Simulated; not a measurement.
**Ir: 7 runs along one coordinate**

System: Ir (1 atom in the cell).
Method: DFT PBE, scalar-relativistic, plane waves, PAW, PAW set soft_1, no spin polarisation.

The 7 runs differ only in the geometry, by a strain of the cell at fixed fractional positions. Against run 4, the strain is εzz = η. The structure derives from an entry of the Crystallography Open Database.

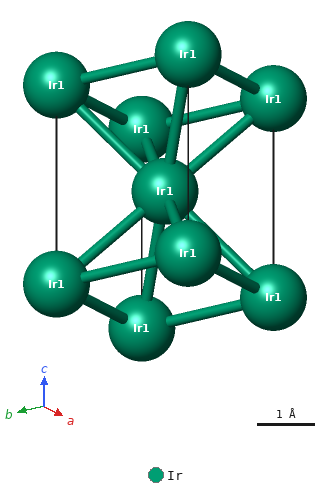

Figure 1. The structure of run 4 (ball-and-stick view of the cell 2 times as large as that of the calculation, set on its symmetry axes, seen at an oblique angle; atoms are numbered from 1 in the order of the input).

## Input of run 4
```yaml
crystal:
  lattice:
    - [-0.033865678, 1.9351816027, 1.8626122926]
    - [1.9351816027, -0.033865678, 1.8626122926]
    - [1.9013159247, 1.9013159247, 0.0]
  atoms:
    - { symbol: Ir, position: [0.0, 0.0, 0.0] }
basis:
  ecutwfc: 420
kpoints:
  mp_grid: { grid: [20, 20, 20] }
hamiltonian:
  xc: pbe
  pseudopotentials: { kind: paw, paw: { folder: soft_1 } }
scf:
  occupations: { method: gaussian, width: 0.15 }
output:
  forces: true
  stress: true
  eigenvalues: true
```

Command:
```bash
dft run input.yaml --threads 1 --pin off --max-ram 2048MiB --backend cpu --events-out ev --progress --plain --runs-dir out
```

Run 5 differs from it as follows:
```diff
-    - [-0.033865678, 1.9351816027, 1.8626122926]
-    - [1.9351816027, -0.033865678, 1.8626122926]
+    - [-0.033865678, 1.9351816027, 1.9351816027]
+    - [1.9351816027, -0.033865678, 1.9351816027]
```

## Results, with one run withheld

```tsv
run	strain parameter η (%)	free energy per atom, from the lowest run given (meV)	pressure (GPa)
1	−11.6883	774.80	91.76
2	−7.7922	388.96	60.06
3	−3.8961	139.73	35.06
4	0.0000	5.68	15.56
5	3.8961	?	?
6	7.7922	0.00	−10.84
7	15.5844	224.84	−25.45
```

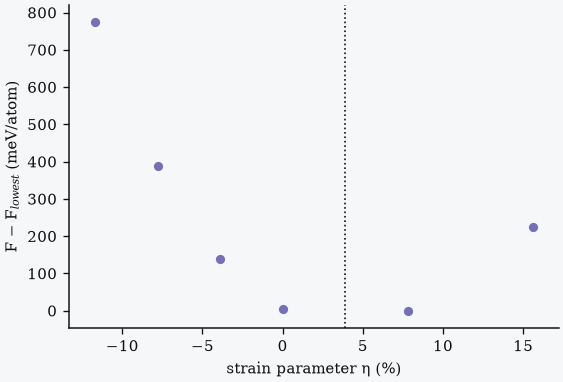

Figure 2. Free energy per atom of the runs given; the dotted line marks run 5.

Fit the runs given and predict run 5.

A cubic polynomial in the coordinate, fitted to the 6 runs given, misses them by at most 1.25 meV per atom. With x = η − 0.0000, it reads F = 4.428 − 21.683 x + 3.145 x² − 0.054338 x³ (meV per atom). At run 5 it gives −35.52 meV per atom, and the run itself gives −34.47. The fit has its minimum at η = 3.8267 %. So low a polynomial doesn't follow these energies more closely.

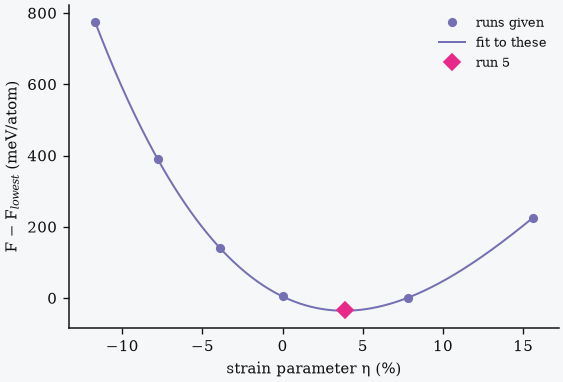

Figure 3. The fit and the withheld run.

## Output, shortened to warnings, some set-up lines, iterations and results (run 5)
```
Basis set: ecut = 420 eV, 283 PW (Γ), exchange–correlation on 40×40×36 points (8 copies of the dense FFT grid, shifted against one another)
Symmetry: 8 space group operations
k-points: 1166 of 8000
Initial density: superposition of atomic densities (chi_scale 0.1, normalization cell)
[...]
SCF iter   1: F=—  HF=-11936.904807 eV  |F-HF|=—  |Δ(HF+E_count)|=         —  Δρ=4.82e-2  dr2=2.45e-1  ethr=3.10e-3  ⟨swp⟩=5.0  Hψ=77425  notcnv=0
SCF iter   2: F=—  HF=-11936.843517 eV  |F-HF|=—  |Δ(HF+E_count)|=   6.13e-2  Δρ=2.53e-2  dr2=6.24e-2  ethr=1.44e-3  ⟨swp⟩=1.9  Hψ=28519  notcnv=0  defer=287
SCF iter   3: F=—  HF=-11936.826271 eV  |F-HF|=—  |Δ(HF+E_count)|=   1.72e-2  Δρ=2.04e-3  dr2=1.83e-4  ethr=3.67e-4  ⟨swp⟩=2.0  Hψ=23645  notcnv=0  defer=287
SCF iter   4: F=—  HF=-11936.826529 eV  |F-HF|=—  |Δ(HF+E_count)|=   2.57e-4  Δρ=2.26e-4  dr2=6.30e-6  ethr=1.08e-6  ⟨swp⟩=2.7  Hψ=24761  notcnv=0  defer=287
SCF iter   5: F=—  HF=-11936.826525 eV  |F-HF|=—  |Δ(HF+E_count)|=   3.54e-6  Δρ=2.43e-5  dr2=4.19e-8  ethr=5.88e-10  ⟨swp⟩=5.1  Hψ=73132  notcnv=0
SCF iter   6: F=-11936.826525 eV  HF=-11936.826525 eV  |F-HF|=1.36e-9  |Δ(HF+E_count)|=   5.83e-9  Δρ=5.97e-6  dr2=2.74e-9  ethr=2.46e-10  ⟨swp⟩=2.0  Hψ=52711  notcnv=0
SCF 1 converged in 6 iterations: F = -11936.826525 eV  dr2 = 2.74e-9
SCF converged after 6 iterations
Free energy (F): -11936.826525 eV
Harris-Foulkes:  -11936.826525 eV  (|F-HF|=1.36e-9)
Internal energy: -11936.817928 eV  (E = F + TS)
E sigma→0 (E₀):  -11936.822227 eV
Entropy (-TS):   -0.008597 eV (-8.597 meV/atom)
Fermi energy:    24.988630 eV
--- Per-component energies (eV) ---
  E_band       = -94.173523
  E_kinetic    = 539.472223
  E_local      = -1125.563994  (includes V_loc(G=0)·N_el)
  E_nonlocal   = 189.752093
  E_hartree    = 419.587033
  E_xc         = -230.184708
  E_vxc        = -256.620818  (∫ρ·V_xc dr)
  E_paw        = -9265.070872  (= ΣΔE_a)
  E_vpaw       = -280.385528  (= ΣTr[D̂ρ^β])
  E_aug_tail   = 0.000359  (compensation charges beyond the density's cutoff)
  E_ewald      = -2464.810062
  E_smearing   = -0.008597  (= −TS)
  E_closure    = 0.000000  (closes the sum)
  Σ components = -11936.826525   (vs F -11936.826525, Δ=0.00e0)
--- Forces (eV/Å), atoms counted from 1 ---
  atom   1  Ir     0.00000000     0.00000000     0.00000000
  max |Σ_I F_I| component: 0.00e0 eV/Å
--- Stress (GPa, compression-positive) ---
        0.837053       9.353363       0.000000
        9.353363       0.837053      -0.000000
        0.000000      -0.000000      -0.064479
  P = ⅓ Tr σ = 0.5365 GPa (5.365 kbar)
```

Notes: Spin–orbit coupling is left out, which matters for Ir.

Cost: 7 timed runs behind this (PBE single point) took 4 to 6.3 s of wall time each (median 4.3 s), on one thread of AMD EPYC 9R45 (Zen 5). The hosts were shared, and the program was a development build.
